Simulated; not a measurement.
## P_Si in SiC (P6_3mc): charge-transition levels and formation energies

Aim: at which Fermi levels does P_Si in SiC (P6_3mc) change its charge? The model is a cell of 108 host atoms with 1 Si taken out and 1 P put in.

Calculated with an electronic-structure code; place-levels on r2SCAN runs: charge-transition levels and formation energies with image-charge correction and potential alignment at the atomic sites; PAW set soft_1.

Experimental background.

“Charge spill-out and work function of few-layer graphene on SiC(0001)” (2018, arxiv:1806.04908) quotes from earlier work for SiC, 6H (bulk crystal, literature): band gap (indirect gap, experimental literature value) 3.03 eV [Literature value cited in passing in the theory part; temperature and measurement method …].

This is a report of a sequence of runs, with most program output left out.

**1. Set-up**

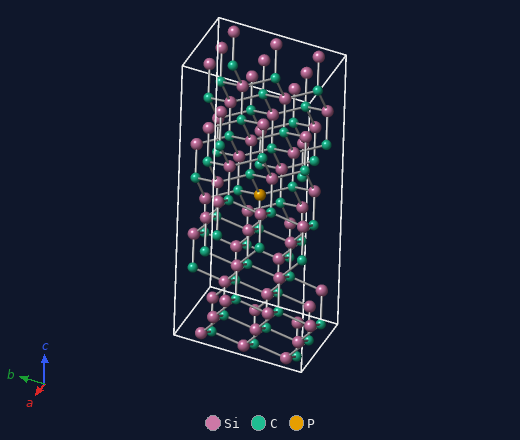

The cell as given, from a free direction (silicon pink, carbon teal, phosphorus orange). Some periodic images of atoms are drawn too.

The cell holds 108 atoms: 53 Si, 54 C and 1 P. Cell: a = 9.236 Å, b = 9.236 Å, c = 15.108 Å, α = 90.0°, β = 90.0°, γ = 120.0°. It derives from SiC (space group P6_3mc). Nearest the centre at fractional (0.667, 0.667, 0.500): P101 at 0.00 Å, C71 at 1.89 Å, C107 at 1.89 Å, C59 at 1.89 Å, C104 at 1.89 Å, Si77 at 3.08 Å, Si53 at 3.08 Å, Si5 at 3.08 Å.

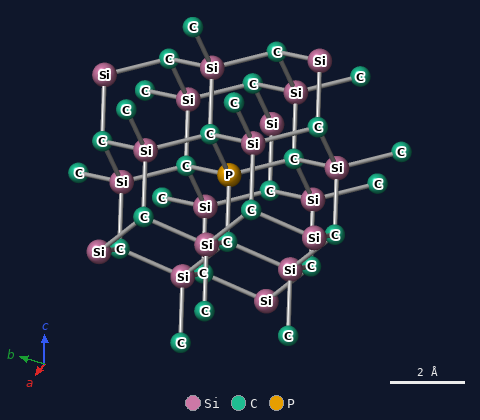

The atoms within 5 Å of the centre.

Known beforehand: the electronic dielectric constant, (7.09, 7.09, 7.35), and the static one, (10.43, 10.43, 10.95), computed on the host (DFPT, PBEsol, on the r2SCAN cell), and a cell off the functional's own equilibrium shifts the ionic part.

The cell's shortest repeat is 9.2 Å.

**2. The runs of each charge state**

Levels follow from differences of total energies between charge states, each relaxed by itself.

Each atom starts 0.05 Å or so off its site in a random direction: a symmetric start keeps its symmetry, and would miss off-centre moves and Jahn–Teller distortions. Forces are taken at one point at (¼, ¼, ¼). The cell holds 1 electron more than the neutral one, with a uniform background that keeps it neutral on the whole.

The sampling was tested on the host first: at the k-points planned (1x1x1 shifted 0.25 0.25 0.25) its energy lies -0.041 eV an atom from the dense-mesh value, a large miss, so this sampling is coarse for the host.

One state's input; the others differ in charge, spin, start and seed, and in occupations where the table says so.

The input, qm1.relax/input.yaml:

```yaml
crystal:
  lattice:
    - [3.07866498, 0.0, 0.0]
    - [-1.53933249, 2.66620208, 0.0]
    - [0.0, 0.0, 15.1078644]
  atoms:
    - { symbol: Si, position: [0.33333333, 0.66666667, 0.8329854] }
    - { symbol: Si, position: [0.66666667, 0.33333333, 0.3329854] }
    - { symbol: Si, position: [0.66666667, 0.33333333, 0.66650102] }
    - { symbol: Si, position: [0.33333333, 0.66666667, 0.16650102] }
    - { symbol: Si, position: [0.0, 0.0, 0.49972248] }
    - { symbol: Si, position: [0.0, 0.0, 0.99972248] }
    - { symbol: C, position: [0.0, 0.0, 0.87436694] }
    - { symbol: C, position: [0.0, 0.0, 0.37436694] }
    - { symbol: C, position: [0.33333333, 0.66666667, 0.70799668] }
    - { symbol: C, position: [0.66666667, 0.33333333, 0.20799668] }
    - { symbol: C, position: [0.66666667, 0.33333333, 0.54152848] }
    - { symbol: C, position: [0.33333333, 0.66666667, 0.04152848] }
  supercell: [3, 3, 1]
  defects: [{ substitution: { at: 100, symbol: P } }]
total_charge: -1
basis:
  ecutwfc: 500
  xc_grid: 2
hamiltonian:
  xc: r2scan
  pseudopotentials: { kind: paw, paw: { folder: soft_1 } }
kpoints:
  mp_grid: { grid: [1, 1, 1], shift: [0.25, 0.25, 0.25] }
scf:
  occupations: { method: fixed }
  max_iter: 60
output:
  forces: true
  charged_corrections:
    epsilon: [7.09, 7.09, 7.35]
    static_epsilon: [10.43, 10.43, 10.95]
relax:
  f_tol: 0.02
  max_steps: 80
  random_displacement: { amplitude: 0.05, seed: 7287 }
checkpoint:
  write: "../qm1.relax.run"
  compress: false
  write_wavefunctions: true
  write_every: 100000
```

Run with:

```
$ dft run input.yaml --threads 4 --pin off --max-ram 15073MiB --backend cpu --events-out ev --progress --plain --runs-dir out
```

Defect states can disperse in a cell of this size, so the energy is taken again at a 2×2×2 shifted mesh, on the relaxed structure.

The run of this state that the levels use, under r2SCAN:

The input, qm1.point/input.yaml:

```yaml
crystal:
  checkpoint: "../qm1.relax.run"
  host: checkpoint
total_charge: -1
basis:
  ecutwfc: 500
  xc_grid: 2
hamiltonian:
  xc: r2scan
  pseudopotentials: { kind: paw, paw: { folder: soft_1 } }
kpoints:
  mp_grid: { grid: [2, 2, 2], shift: [0.5, 0.5, 0.5] }
scf:
  occupations: { method: fermi_dirac, width: 0.01 }
  max_iter: 60
output:
  forces: true
  eigenvalues: true
  charged_corrections:
    epsilon: [7.09, 7.09, 7.35]
    static_epsilon: [10.43, 10.43, 10.95]
    defect_position: [0.666667, 0.666667, 0.499722]
  eigenstates: { localisation: true }
  populations: true
  band_densities: [{ bands: [v1, v1] }, { bands: [c1, c1] }]
  write_density: true
  write_potential: true
  volumetric_format: npy
  elf: true
checkpoint:
  read: "../qm1.relax.run"
  write: "../qm1.point.run"
  compress: false
  write_wavefunctions: false
  write_every: 100000
```

Relaxations under r2SCAN at one point at (¼, ¼, ¼); times on 4 threads of Arm Neoverse V2, shared host:

| charge | moment (μB) | occupations | outcome | steps | largest displacement against the far atoms (Å) | time |
| --- | --- | --- | --- | --- | --- | --- |
| −1 | 0 | fixed | converged | 10 | 0.09 | 4.3 min |
| 0 | 1 | fixed | converged | 9 | 0.07 | 8.9 min |
| +1 | 0 | fixed | converged | 6 | 0.06 | 2.6 min |
| −1 | 2 | fixed | converged | 5 | 0.08 | 6 min |

Single points under r2SCAN at a 2×2×2 shifted mesh; times on 4 threads of Arm Neoverse V2, shared host:

| charge | moment (μB) | occupations | outcome | time |
| --- | --- | --- | --- | --- |
| −1 | 0 | fermi-dirac | converged | 3.2 min |
| 0 | 1 | fermi-dirac | converged | 8.1 min |
| +1 | 0 | fermi-dirac | converged | 2.9 min |
| −1 | 2 | fermi-dirac | converged | 7.2 min |

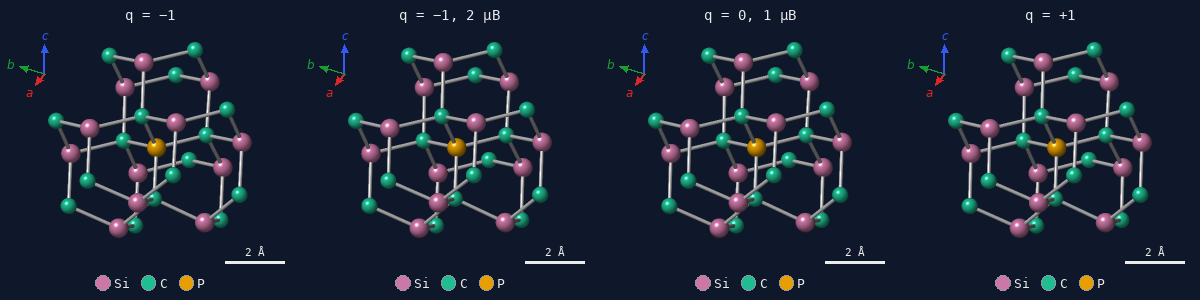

The structures near the centre after relaxation with r2SCAN, by charge.

Distances (Å) from P101 to the nearest atoms after relaxation with r2SCAN:

| charge | moment (μB) | 1. | 2. | 3. | 4. | 5. | 6. |
| --- | --- | --- | --- | --- | --- | --- | --- |
| −1 | 0 | C 1.82 | C 1.83 | C 1.83 | C 1.84 | Si 3.08 | Si 3.08 |
| −1 | 2 | C 1.82 | C 1.83 | C 1.83 | C 1.84 | Si 3.08 | Si 3.08 |
| 0 | 1 | C 1.82 | C 1.83 | C 1.83 | C 1.84 | Si 3.08 | Si 3.08 |
| +1 | 0 | C 1.83 | C 1.83 | C 1.83 | C 1.83 | Si 3.09 | Si 3.09 |

**3. Placing the levels, r2SCAN**

A charged cell interacts with its images and the background, and its potential has another zero than the host's. place-levels removes the first by a point-charge model, screened by the static dielectric constant since the ions have relaxed around the charge, and the second by comparing potentials at atoms far from the defect.

The host is a run of the defect-free crystal in the same cutoffs, grids and k-points, so that basis and sampling errors cancel in part in the differences. The host is run in a cell of 12 atoms on a matching mesh. Its band edges are searched through the zone by a band path, so the gap is smaller than, or equal to, that on the mesh. Chemical potentials are energies per atom of Si (diamond) and P (black phosphorus), run with the same functional and cutoff.

The input, levels.point.yaml:

```yaml
host:
  run: host.point.run
states: [qm1.point.run, q0_M1.point.run, qp1.point.run, qm1_M2.point.run]
geometry_from:
  qm1.point.run: qm1.relax.run
  q0_M1.point.run: q0_M1.relax.run
  qp1.point.run: qp1.relax.run
  qm1_M2.point.run: qm1_M2.relax.run
  host.point.run: host.relax.run
chemical_potentials:
  Si:
    energy: -639.06578
    dataset: <sha256 of the dataset>
  P:
    energy: -759.166194
    dataset: "<sha256 of the dataset>"
epsilon: [7.09, 7.09, 7.35]
static_epsilon: [10.43, 10.43, 10.95]
vertical:
  - { from: qm1.point.run, to: qm1.point_neutral.run }
  - { from: qp1.point.run, to: qp1.point_neutral.run }
  - { from: qm1_M2.point.run, to: qm1_M2.point_neutral.run }
```

Run with:

```
$ dft place-levels levels.point.yaml -- --threads 4 --pin off --max-ram 15073MiB
```

Elapsed: 0.51 s, on 4 threads of Arm Neoverse V2, shared host.

Levels between the charges placed, in eV above the valence top:

|  | gap (eV) | (+1/0) | (0/−1) |
| --- | --- | --- | --- |
| r2SCAN | 2.37 | 2.41 | 2.42 |

Corrections by state:

| charge | moment (μB) | image terms and alignment (eV) | band filling (eV) | ε used | over the lowest of its charge, as the program ranks them, band filling apart (eV) |
| --- | --- | --- | --- | --- | --- |
| +1 | 0.0 | 0.175 | - | principal values (10.43, 10.43, 10.95) | 0.000 |
| 0 | 1.0 | 0.000 | -0.064 | - | 0.000 |
| −1 | 0.0 | 0.046 | -0.397 | principal values (10.43, 10.43, 10.95) | 0.000 |
| −1 | 2.0 | 0.037 | - | principal values (10.43, 10.43, 10.95) | 0.019 |

The charged structures listed were also run neutral, and place-levels reads from each pair, by the potential or the spins, how wide the charge is by which they differ; that can be the carrier of either run.

| charge | rms radius (Å) | spread where it is widest against the cell (Å) | wide from (Å) | reading |
| --- | --- | --- | --- | --- |
| +1 | 6.4 | 3.46 | 1.39 | wide |
| −1 | 7.0 | 3.56 | 1.39 | wide |

The neutral runs of these pairs need not share the spin of the lowest neutral state, and very wide values only mean spread over the cell.

From the program's caveats on the states, each cut to its opening words:

- charge +1: how wide its charge is, is not read beside other atoms or cores, and a band state would take no correction
- charge 0 (1 μB): a band-filling correction moves a carrier to the host's band edge, which changes its energy by -0.064 eV
- charge 0 (1 μB): its alignment with the host at atomic sites is doubtful: the mean over the far sites moves by -0.0772 eV from their farther parts to their nearer, more than [...]
- charge 0 (1 μB): its sublattices stand up to 0.0116 Å off the host's, which by the two runs' forces adds about +0.01 eV to its energy against the host's, and moves the band [...]
- charge 0 (1 μB): its moments are held at its close (magnetization.spin_locking), by a field of 0.056 eV a Bohr magneton, and its energy and levels are of the state that this [...]
- charge 0 (1 μB), −1 (2 μB): flagged: stability check not made
- charge −1: it parts from the run at its places by a charge that spreads by about 3.6 Å along one vector (1.4 Å or more is wide), by its potential at epsilon [7.09, 7.09, [...]
- charge −1: a band-filling correction moves a carrier to the host's band edge, which changes its energy by -0.397 eV
- charge −1: its alignment with the host at atomic sites is doubtful: the mean over the far sites moves by -0.1400 eV from their farther parts to their nearer, more than [...]
- charge −1: the host's ions (past the first shell or, of a walk that freed a part, those that it held) aren't shown at rest: they stand up to 0.054 Å off their sites, 0.38 [...]
- charge −1: its sublattices stand up to 0.0427 Å off the host's, which by the two runs' forces adds about +0.07 eV to its energy against the host's, and moves the band [...]
- charge −1: its displacements don't fall off away from the defect: farther atoms stand 0.016 Å off the host's places
- charge −1 (2 μB): it parts from the run at its places by a charge that spreads by about 3.4 Å along one vector (1.4 Å or more is wide), by its potential at epsilon [7.09, 7.09, [...]
- charge −1 (2 μB): its alignment with the host at atomic sites is doubtful: the mean over the far sites moves by -0.1580 eV from their farther parts to their nearer, more than [...]

The host's formation energy from the elements is -0.356 eV per atom; it sets how far the chemical potentials can move.

Limit set by the element alone; other compounds of these elements are not counted. Chemical potentials from the elements' reference states: C 0.00 eV, Si -0.71 eV, P 0.00 eV. Formation energy by charge state (C-rich; gap 2.37 eV):

| charge | at valence top (eV) | at conduction bottom (eV) | correction included (eV) |
| --- | --- | --- | --- |
| +1 | -0.90 | 1.47 | 0.18 |
| 0 | 1.52 | 1.52 | -0.06 |
| −1 | 3.94 | 1.57 | -0.35 |

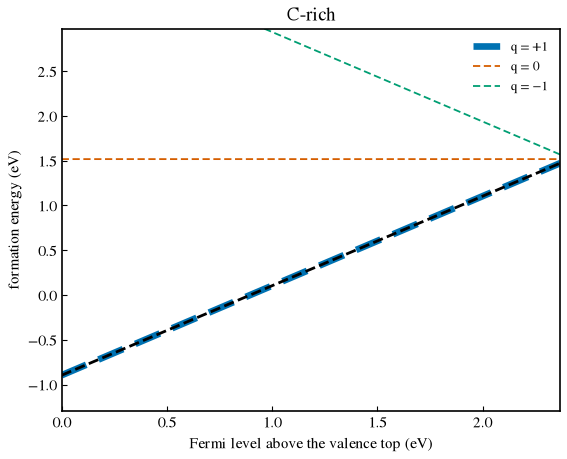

Formation energy against Fermi level; the thick line follows the lowest charge state.

Limit set by the element alone; other compounds of these elements are not counted. Chemical potentials from the elements' reference states: Si 0.00 eV, C -0.71 eV, P 0.00 eV. Formation energies (Si-rich), with the Fermi level at the valence top and at the conduction bottom (gap 2.37 eV):

| charge | at valence top (eV) | at conduction bottom (eV) | correction included (eV) |
| --- | --- | --- | --- |
| +1 | -0.18 | 2.19 | 0.18 |
| 0 | 2.23 | 2.23 | -0.06 |
| −1 | 4.65 | 2.28 | -0.35 |

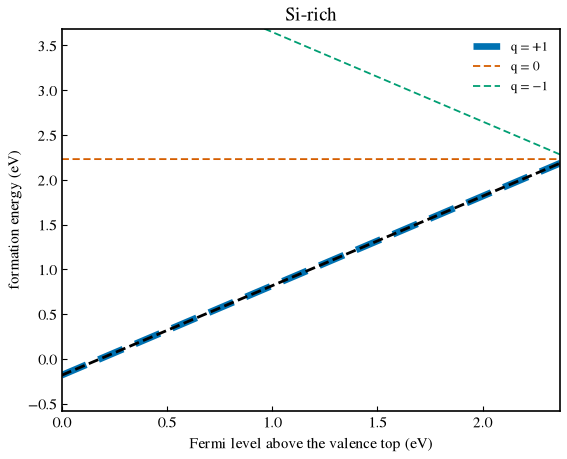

Formation energy against Fermi level; the thick line follows the lowest charge state.

The charge transition levels (eV, zero at the valence-band top of the host):

|  | conduction bottom | valence top |
| --- | --- | --- |
| P_Si | 2.37 | 0.00 |

|  | level | energy (eV) |
| --- | --- | --- |
| P_Si | (+1/0) | 2.41 |
| P_Si | (0/−1) | 2.42 |

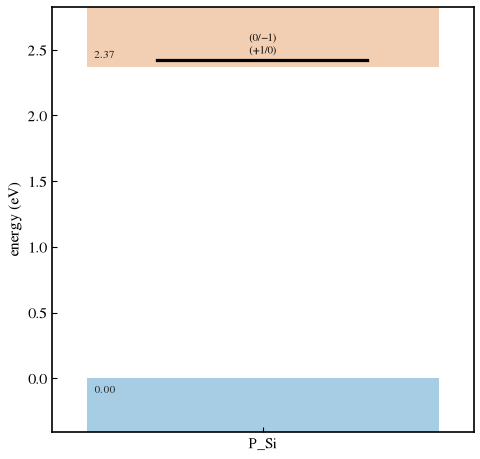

Charge transition levels. Shaded: valence and conduction bands.

**4. Effect of the sampling**

The relaxations' own energies give the levels at their sampling, for comparison.

The input, levels.relax_mesh.yaml:

```yaml
host:
  run: host.relax.run
states: [qm1.relax.run, q0_M1.relax.run, qp1.relax.run, qm1_M2.relax.run]
chemical_potentials:
  Si:
    energy: -639.06578
    dataset: <sha256 of the dataset>
  P:
    energy: -759.166194
    dataset: "<sha256 of the dataset>"
```

Run with:

```
$ dft place-levels levels.relax_mesh.yaml -- --threads 4 --pin off --max-ram 15073MiB
```

Run time: 0.15 s. Hardware: 4 threads.

Levels between neighbouring charges, in eV above the valence top:

|  | gap (eV) | (+1/0) | (0/−1) |
| --- | --- | --- | --- |
| one point at (¼, ¼, ¼) | 2.38 | 2.42 | 2.43 |
| a 2×2×2 shifted mesh | 2.37 | 2.41 | 2.42 |

Going from one point at (¼, ¼, ¼) to a 2×2×2 shifted mesh moves formation energies against the elements by up to 0.02 eV; band-filling terms, which differ between samplings, are in these energies.

**5. Results**

| Quantity | Value |
| --- | --- |
| gap of the host | 2.37 eV (r2SCAN) |
| level (plus 1/0) | 2.41 eV above the valence top, past the conduction bottom (2.48 eV above the valence top without the band-filling term) |
| level (0/minus 1) | 2.42 eV above the valence top, past the conduction bottom (2.75 eV above the valence top without the band-filling term) |
| lowest of the charges placed, just above the valence top (0.02 eV) | +1 |
| lowest of the charges placed, just below the conduction bottom (0.02 eV) | +1 |
| lowest formation energy at mid-gap of the charges run, C-rich | 0.29 eV |
| lowest formation energy at mid-gap of the charges run, Si-rich | 1.00 eV |

Of the charges placed (−1, 0 and +1), +1 is the lowest from 0.02 eV above the valence top to 0.02 eV below the conduction bottom, a gap of 2.37 eV. Charges above +1 were not placed, so these runs say nothing of levels that involve them. States placed: +1 at 0 μB; 0 at 1 μB; −1 at 0 μB and 2 μB. Other spin states or structures, where not listed, weren't placed. The program finds carriers beyond a band edge of the host and adds a band-filling term at charge −1 (-0.40 eV) and 0 (-0.06 eV); steps to such a charge show no bound level, and a defect level inside a band would be read the same way. P is taken at its element; compounds, which aren't counted here, bound the chemical potentials and would shift these formation energies. Going from one point at (¼, ¼, ¼) to a 2×2×2 shifted mesh moves formation energies against the elements by up to 0.02 eV; band-filling terms, which differ between samplings, are in these energies. The program doubts the alignment of potentials for at least one state, a sign that the cell is small. What this leaves open: r2SCAN makes the gap too small and tends to spread out bound carriers; force components of up to 0.25 eV/Å remain in a run at the final settings.

Computed beside measured:

| quantity | measured | r2SCAN |
| --- | --- | --- |
| band gap (least gap of the host) (eV) | 3.03 | 2.37 (-0.66 eV) |

Measured values from arxiv:1806.04908 (2018).

Verdict: The band gap is off by -0.66 eV: a clear miss. Local and semilocal functionals usually give gaps below the measured ones. Zero-point and thermal motion shift the measured gap.

[Logs are printed without paths, hosts, clocks, repeated set-up lines and the standing remarks that a program may print on its own settings, such as how far it seeks lower states.]

[Hosts, paths, dates, database ids (printed as entryN), source tags and the programs' standing remarks are cut or masked in the printed files.]

[Where a table of states has a column of steps, it counts the stored structures, which are thinned; the runs took as many ionic steps or more.]

[A defect's name tells the site on which it was built; relaxed atoms can leave that site.]

[For some hosts the program warned that the k-mesh of the response run may be too coarse for force constants and the static dielectric constant; such warnings are not shown here.]
